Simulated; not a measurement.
Single-point calculation, with input and output: LiEuP (part 1 of 2)

The run: single-point calculation of LiEuP (Pnma, 24 atoms in the cell). Method and program: DFT PBEsol, scalar-relativistic, plane waves, PAW, spin-polarised.

The structure derives from a Materials Project entry. It belongs to a series of runs on one base structure; here: all 8 sites taken by Eu. Figures and captions count atoms from 1; the log counts them from 0 in places.

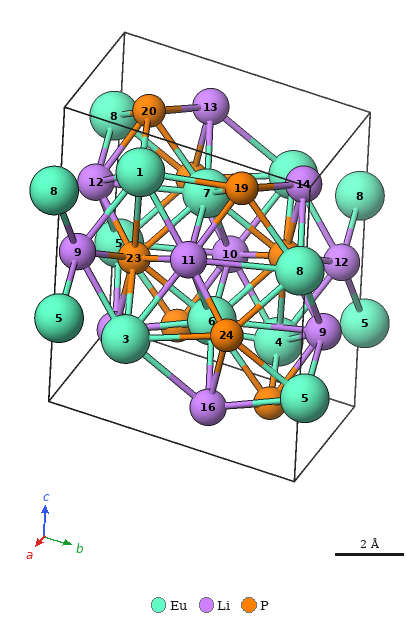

*The input geometry (ball-and-stick view of the cell of the calculation, seen slightly off an axis; atoms are numbered from 1 in the order of the input). An atom can appear more than once, as a periodic image.*

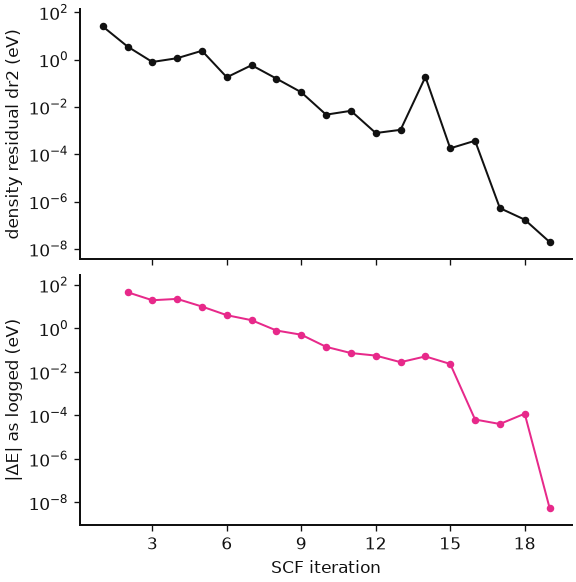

*Convergence of the self-consistent field: density residual dr2 and size of the energy change against the SCF iteration.*

The residual falls unevenly and jumps up by a factor of two or more 4 times on the way down.

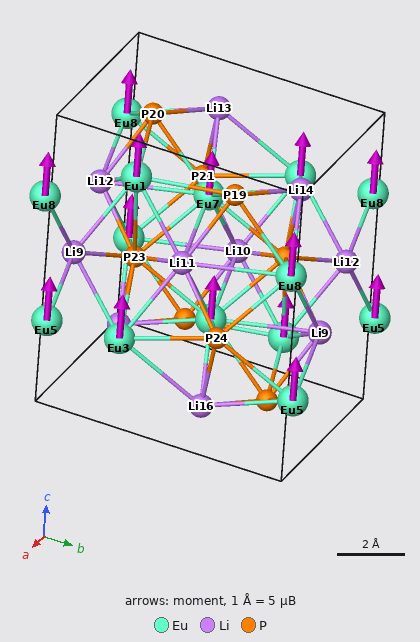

*Magnetic moments of the sites as pink arrows (ball-and-stick view of the cell of the calculation, seen slightly off an axis; atoms are numbered from 1 in the order of the input); small moments hardly show. The run is collinear, so the axis drawn is arbitrary.*

Site moments: all 8 Eu atoms (6.73 μB); all 8 P atoms (−0.08 μB). They are counted near the atoms and needn't add up to the moment of the cell.

The input that produced these results follows, with the program's output.

Input file:
```yaml
crystal:
  lattice:
    - [7.1027522186, 4.2501723082, 0.0]
    - [-7.1027522186, 4.2501723082, 0.0]
    - [0.0, -4.2501723082, 7.6135732109]
  atoms:
    - { symbol: Eu, position: [0.7774978831, 0.2676355054, 0.7951333885], spin: 7.4 }
    - { symbol: Eu, position: [0.2774978831, 0.7676355054, 0.7951333885], spin: 7.4 }
    - { symbol: Eu, position: [0.7225021169, 0.2323644946, 0.2048666115], spin: 7.4 }
    - { symbol: Eu, position: [0.2225021169, 0.7323644946, 0.2048666115], spin: 7.4 }
    - { symbol: Eu, position: [0.0176355054, 0.0274978831, 0.2951333885], spin: 7.4 }
    - { symbol: Eu, position: [0.5176355054, 0.5274978831, 0.2951333885], spin: 7.4 }
    - { symbol: Eu, position: [0.4823644946, 0.4725021169, 0.7048666115], spin: 7.4 }
    - { symbol: Eu, position: [0.9823644946, 0.9725021169, 0.7048666115], spin: 7.4 }
    - { symbol: Li, position: [0.6687639511, 0.008654871, 0.4274188221] }
    - { symbol: Li, position: [0.1687639511, 0.508654871, 0.4274188221] }
    - { symbol: Li, position: [0.8312360489, 0.491345129, 0.5725811779] }
    - { symbol: Li, position: [0.3312360489, 0.991345129, 0.5725811779] }
    - { symbol: Li, position: [0.258654871, 0.4187639511, 0.9274188221] }
    - { symbol: Li, position: [0.758654871, 0.9187639511, 0.9274188221] }
    - { symbol: Li, position: [0.241345129, 0.0812360489, 0.0725811779] }
    - { symbol: Li, position: [0.741345129, 0.5812360489, 0.0725811779] }
    - { symbol: P, position: [0.5599192408, 0.786816596, 0.0967358368] }
    - { symbol: P, position: [0.0599192408, 0.286816596, 0.0967358368] }
    - { symbol: P, position: [0.9400807592, 0.713183404, 0.9032641632] }
    - { symbol: P, position: [0.4400807592, 0.213183404, 0.9032641632] }
    - { symbol: P, position: [0.036816596, 0.3099192408, 0.5967358368] }
    - { symbol: P, position: [0.536816596, 0.8099192408, 0.5967358368] }
    - { symbol: P, position: [0.463183404, 0.1900807592, 0.4032641632] }
    - { symbol: P, position: [0.963183404, 0.6900807592, 0.4032641632] }
basis:
  ecutwfc: 420
kpoints:
  mp_grid: { grid: [4, 4, 4] }
hamiltonian:
  xc: pbesol
scf:
  occupations: { method: gaussian, width: 0.05 }
  lower_state_search: "off"
output:
  forces: true
  stress: true
  eigenvalues: true
  populations: true
magnetization:
  spin_polarized: true
```

Launched with:
```bash
dft run input.yaml --threads 8 --pin off --max-ram 14336MiB --backend cpu --events-out ev --progress --plain --runs-dir out
```

What the program printed:
```
Eu: projections on atomic orbitals take those of the free atom [Kr 4d10] 4f7 5s2 5p6 5d0 6s2, of charge +0.00 (hamiltonian.pseudopotentials.projection_atoms); the dataset's partial waves leave at most 1.0e-3 of an orbital's norm unspanned inside its sphere
Engine: dft, aarch64-unknown-linux-gnu
Pseudopotentials: kind: paw
Pseudopotential: Eu, paw, valence charge 17, recommended cutoff 420 eV (normal), Eu.paw
Pseudopotential: Li, paw, valence charge 3, recommended cutoff 420 eV (normal), Li.paw
Pseudopotential: P, paw, valence charge 5, recommended cutoff 420 eV (normal), P.paw
Functional definition: PBEsol
  exchange = pbesol_x
  correlation = pbesol_c
Crystal: 24 atoms, lattice volume = 459.676 Å³
Basis set: ecut = 420 eV, 8997 PW (Γ), exchange–correlation on 120×120×120 points (8 copies of the dense FFT grid, shifted against one another)
Bands: 156, of which v1, the nominal top of the filled ones, is band 100 counted from 1 (99 counted from 0)
Symmetry: 16 space group operations
Space group: Pnma (ITA 62), of the structure as read, at distance tolerance 7.7e-5 Å
Magnetic group: BNS 62.441 (UNI 539), of the structure as read, at distance tolerance 7.7e-5 Å
k-points: 18 of 64
Non-local potential: Eu, projectors of the file, l = 0: 3, l = 1: 2, l = 2: 2, l = 3: 3
Non-local potential: Li, projectors of the file, l = 0: 3, l = 1: 2, l = 2: 1
Non-local potential: P, projectors of the file, l = 0: 2, l = 1: 2, l = 2: 2
PAW form: soft (Blöchl's): semilocal exchange-correlation on the pseudo side does not see the compensation charge
PAW frozen core: Eu, regenerated for the run's functional, and the local potential with it (the file was generated under x = pbe(κ = 0.804, μ = 0.2195149727645171), c = pbe(β = 0.06672455060314922))
PAW frozen core: P, regenerated for the run's functional, and the local potential with it (the file was generated under x = pbe(κ = 0.804, μ = 0.2195149727645171), c = pbe(β = 0.06672455060314922))
PAW one-centre angular grid: Eu, 590 points (default); XC on 64 Gauss nodes
PAW one-centre angular grid: Li, 110 points (default); XC on 64 Gauss nodes
PAW one-centre angular grid: P, 110 points (default); XC on 64 Gauss nodes
Initial density: superposition of atomic densities (chi_scale 0.1, normalization cell, long waves kept (reshape's long-wave potential 0.00 eV rms))
Starting moments: Σ|m| = 59.2 μB on 8 of 24 sites
Initial wavefunctions: pseudopotential atomic-orbital guess
Functional: x = pbesol(κ = 0.804, μ = 0.12345679012345678), c = pbesol(β = 0.046)
SCF iter   1: F=—  HF=-76870.740499 eV  |F-HF|=—  |Δ(HF+E_count)|=         —  Δρ=2.62e-1 (↑2.62e-1 ↓1.90e-1)  dr2=2.52e1  dr2_m=2.14e2  M=56.021 μB ∫|m|=58.675 μB  β_m=1.00  ethr=3.10e-3  ⟨swp⟩=7.3  Hψ=25562  notcnv=0  defer=38
preconditioner: auto → Kerker (q_TF=auto, 2.375 Å⁻¹)  [metal: Δε(μ)=0.041 eV  Ē_g=9.769 eV  σ=0.050 eV  W_gap=0.44  n_scr=102 (ndim 8)  ℏωp=22.4 eV  f_vac=0.000  D(μ)=0.82/eV (n_scr^D=0)]
spin=Collinear: Kerker preconditioning applied to the charge; magnetization (m = ρ↑ − ρ↓) channel mixes plain (no charge-response kernel on spin).
SCF iter   2: F=—  HF=-76824.730500 eV  |F-HF|=—  |Δ(HF+E_count)|=    4.60e1  Δρ=3.95e-2 (↑3.95e-2 ↓2.03e-2)  dr2=3.55e0  dr2_m=3.35e0  M=56.000 μB ∫|m|=57.794 μB  β_m=1.00  ethr=3.10e-3  ⟨swp⟩=4.2  Hψ=14341  notcnv=0  defer=774
SCF iter   3: F=—  HF=-76844.469953 eV  |F-HF|=—  |Δ(HF+E_count)|=    1.97e1  Δρ=7.24e-3 (↑7.24e-3 ↓6.50e-3)  dr2=7.89e-1  dr2_m=5.33e-2  M=55.992 μB ∫|m|=57.482 μB  β_m=0.30  ethr=1.77e-3  ⟨swp⟩=4.4  Hψ=10871  notcnv=0  defer=772
SCF iter   4: F=—  HF=-76867.166803 eV  |F-HF|=—  |Δ(HF+E_count)|=    2.27e1  Δρ=1.11e-2 (↑1.11e-2 ↓6.88e-3)  dr2=1.14e0  dr2_m=7.40e-2  M=56.000 μB ∫|m|=57.548 μB  β_m=1.00  ethr=3.94e-4  ⟨swp⟩=4.2  Hψ=11637  notcnv=0  defer=771
SCF iter   5: F=—  HF=-76877.278816 eV  |F-HF|=—  |Δ(HF+E_count)|=    1.01e1  Δρ=2.70e-2 (↑2.70e-2 ↓2.87e-3)  dr2=2.35e0  dr2_m=8.98e-1  M=55.920 μB ∫|m|=57.136 μB  β_m=0.30  ethr=3.94e-4  ⟨swp⟩=6.3  Hψ=15693  notcnv=0  defer=782
SCF iter   6: F=—  HF=-76881.326200 eV  |F-HF|=—  |Δ(HF+E_count)|=    4.05e0  Δρ=4.46e-3 (↑4.46e-3 ↓3.12e-3)  dr2=1.78e-1  dr2_m=9.22e-3  M=56.000 μB ∫|m|=57.508 μB  β_m=1.00  ethr=3.94e-4  ⟨swp⟩=4.6  Hψ=11062  notcnv=0  defer=771
SCF iter   7: F=—  HF=-76883.710061 eV  |F-HF|=—  |Δ(HF+E_count)|=    2.38e0  Δρ=1.29e-2 (↑1.29e-2 ↓1.32e-3)  dr2=5.77e-1  dr2_m=2.06e-1  M=55.977 μB ∫|m|=57.349 μB  β_m=0.30  ethr=8.91e-5  ⟨swp⟩=5.1  Hψ=13634  notcnv=0  defer=783
SCF iter   8: F=—  HF=-76884.509470 eV  |F-HF|=—  |Δ(HF+E_count)|=   7.99e-1  Δρ=5.95e-3 (↑5.95e-3 ↓8.89e-4)  dr2=1.56e-1  dr2_m=3.75e-2  M=55.998 μB ∫|m|=57.449 μB  β_m=1.00  ethr=8.91e-5  ⟨swp⟩=2.6  Hψ=9277  notcnv=0  defer=774
SCF iter   9: F=—  HF=-76885.021269 eV  |F-HF|=—  |Δ(HF+E_count)|=   5.12e-1  Δρ=2.26e-3 (↑1.06e-3 ↓2.26e-3)  dr2=4.14e-2  dr2_m=2.17e-3  M=56.000 μB ∫|m|=57.550 μB  β_m=1.00  ethr=7.78e-5  ⟨swp⟩=3.9  Hψ=9722  notcnv=0  defer=776
SCF iter  10: F=—  HF=-76885.162838 eV  |F-HF|=—  |Δ(HF+E_count)|=   1.42e-1  Δρ=2.21e-3 (↑2.21e-3 ↓1.12e-3)  dr2=4.68e-3  dr2_m=1.16e-2  M=56.000 μB ∫|m|=57.602 μB  β_m=1.00  ethr=2.07e-5  ⟨swp⟩=2.6  Hψ=8692  notcnv=0  defer=773
SCF iter  11: F=—  HF=-76885.236310 eV  |F-HF|=—  |Δ(HF+E_count)|=   7.35e-2  Δρ=1.21e-3 (↑1.21e-3 ↓1.57e-4)  dr2=6.81e-3  dr2_m=1.28e-3  M=56.000 μB ∫|m|=57.583 μB  β_m=1.00  ethr=2.34e-6  ⟨swp⟩=2.6  Hψ=9010  notcnv=0  defer=773
SCF iter  12: F=—  HF=-76885.292650 eV  |F-HF|=—  |Δ(HF+E_count)|=   5.63e-2  Δρ=5.88e-4 (↑5.88e-4 ↓1.48e-4)  dr2=7.83e-4  dr2_m=5.48e-4  M=56.000 μB ∫|m|=57.555 μB  β_m=0.30  ethr=2.34e-6  ⟨swp⟩=2.8  Hψ=10066  notcnv=0  defer=775
Mixer restart at iter 12: flushing history
spin-set hold released at iteration 12 (site moments contracting): the magnetisation degrees of freedom join the quasi-Newton model from the next iteration; the mixer history was flushed
SCF iter  13: F=—  HF=-76885.320629 eV  |F-HF|=—  |Δ(HF+E_count)|=   2.80e-2  Δρ=3.79e-4 (↑3.79e-4 ↓1.89e-4)  dr2=1.07e-3  dr2_m=9.23e-5  M=56.000 μB ∫|m|=57.563 μB  β_m=0.65  ethr=3.92e-7  ⟨swp⟩=2.4  Hψ=9230  notcnv=0  defer=770
SCF iter  14: F=—  HF=-76885.372253 eV  |F-HF|=—  |Δ(HF+E_count)|=   5.16e-2  Δρ=7.01e-3 (↑7.01e-3 ↓1.20e-4)  dr2=1.84e-1  dr2_m=5.29e-2  M=56.000 μB ∫|m|=57.485 μB  β_m=0.42  ethr=3.92e-7  ⟨swp⟩=4.9  Hψ=13391  notcnv=0  defer=772  recentre
SCF iter  15: F=—  HF=-76885.349062 eV  |F-HF|=—  |Δ(HF+E_count)|=   2.32e-2  Δρ=3.40e-4 (↑3.40e-4 ↓1.31e-4)  dr2=1.77e-4  dr2_m=2.30e-4  M=56.000 μB ∫|m|=57.554 μB  β_m=0.71  ethr=3.92e-7  ⟨swp⟩=4.0  Hψ=11804  notcnv=0  defer=769
SCF iter  16: F=—  HF=-76885.349127 eV  |F-HF|=—  |Δ(HF+E_count)|=   6.48e-5  Δρ=3.44e-4 (↑3.44e-4 ↓3.79e-5)  dr2=3.70e-4  dr2_m=1.51e-4  M=56.000 μB ∫|m|=57.553 μB  β_m=0.85  ethr=8.85e-8  ⟨swp⟩=2.1  Hψ=6260  notcnv=0  defer=769
SCF iter  17: F=—  HF=-76885.349086 eV  |F-HF|=—  |Δ(HF+E_count)|=   4.03e-5  Δρ=7.99e-6 (↑7.99e-6 ↓2.70e-6)  dr2=5.25e-7  dr2_m=6.43e-8  M=56.000 μB ∫|m|=57.557 μB  β_m=0.87  ethr=8.85e-8  ⟨swp⟩=2.0  Hψ=6384  notcnv=0  defer=769
SCF iter  18: F=—  HF=-76885.348966 eV  |F-HF|=—  |Δ(HF+E_count)|=   1.20e-4  Δρ=5.76e-6 (↑5.76e-6 ↓1.32e-6)  dr2=1.71e-7  dr2_m=2.77e-8  M=56.000 μB ∫|m|=57.557 μB  β_m=0.94  ethr=2.63e-10  ⟨swp⟩=3.1  Hψ=10033  notcnv=0  defer=769
SCF iter  19: F=-76885.348966 eV  HF=-76885.348966 eV  |F-HF|=2.88e-8  |Δ(HF+E_count)|=   5.69e-9  Δρ=2.02e-6 (↑2.02e-6 ↓4.32e-7)  dr2=1.96e-8  dr2_m=3.83e-9  M=56.000 μB ∫|m|=57.557 μB  ethr=5.00e-11  ⟨swp⟩=16.1  Hψ=32066  notcnv=0
SCF 1 converged in 19 iterations: F = -76885.348966 eV  dr2 = 1.96e-8
  greatest PAW one-centre occupation: 1.000 electrons in one spin orbital (limit 2), on the Eu atom at site 7 (counted from 0), in its partial waves of l = 0
SCF converged after 19 iterations
Magnetization: 56.0000 μB (128.0000 up, 72.0000 down)
Absolute magnetization: 57.5577 μB (∫|ρ↑−ρ↓|, with the PAW one-centre terms)
Spin contamination: 0.1844 ħ² per cell (⟨S²⟩ above its minimum at these occupations)
Per-site moments (μB) at R_I (Å): [(6.726843347820377, 1.2214986821936558), (6.726843347820377, 1.221498682193656), (6.726843347820376, 1.221498682193656), (6.726843347820375, 1.2214986821936562), (6.726843347820383, 1.2214986821936562), (6.726843347820385, 1.2214986821936562), (6.726843347820382, 1.2214986821936562), (6.726843347820385, 1.2214986821936562), (0.01834790783864427, 1.0437820153999564), (0.01834790783864369, 1.0437820153999564), (0.018347907838644473, 1.0437820153999566), (0.01834790783864433, 1.0437820153999564), (0.01834790783864579, 1.0437820153999566), (0.01834790783864662, 1.0437820153999564), (0.018347907838643193, 1.0437820153999566), (0.018347907838643363, 1.0437820153999564), (-0.08061842421619296, 1.0437820153999564), (-0.08061842421619386, 1.0437820153999566), (-0.08061842421619214, 1.0437820153999564), (-0.0806184242161924, 1.0437820153999566), (-0.08061842421619304, 1.0437820153999564), (-0.0806184242161935, 1.0437820153999564), (-0.08061842421619227, 1.0437820153999566), (-0.08061842421619209, 1.0437820153999564)]
Free energy (F): -76885.348966 eV
Harris-Foulkes:  -76885.348966 eV  (|F-HF|=2.88e-8)
Internal energy: -76885.339877 eV  (E = F + TS)
E sigma→0 (E₀):  -76885.344422 eV
Entropy (-TS):   -0.009089 eV (-0.379 meV/atom)
Fermi energy:    10.104861 eV
```

Time and hardware: the PBEsol single point behind this (24 atoms in its input) took 58 s (wall time) on 8 threads of Arm Neoverse V2, with a peak memory of 4.1 GiB. The host was shared, so the time is rough. The program was a development build.
